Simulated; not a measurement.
# LuFe₂Si₂: which moments are parallel?

LuFe₂Si₂, tetragonal, space group I4/mmm (No. 139). Collinear spins, PBEsol. Red arrows stand for moments up, blue ones for moments down; the arrows' direction in space is only a way to draw them. Other atoms are drawn small. Thin lines mark a cell that repeats in the calculation.

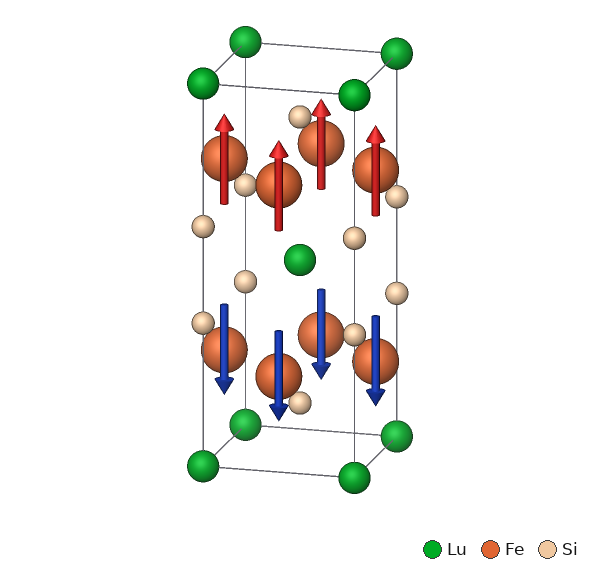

The Fe atoms carry 0.61 μB each, as the program attributes them to the atoms. Counted once each, as many moments point up as down, so the order is antiferromagnetic; the picture shows some atoms more than once. Seen from any one Fe atom, all four Fe at 2.72 Å are parallel; all four Fe at 3.84 Å are parallel; both Fe at 4.86 Å are antiparallel. One run doesn't tell whether another order has a lower energy.

Measured cost: 3 min on 4 threads of Arm Neoverse V1, shared host (SCF, PBEsol, spin-polarised, LuFe2Si2, 10 atoms, k-mesh 7×14×14, cutoff 420 eV).
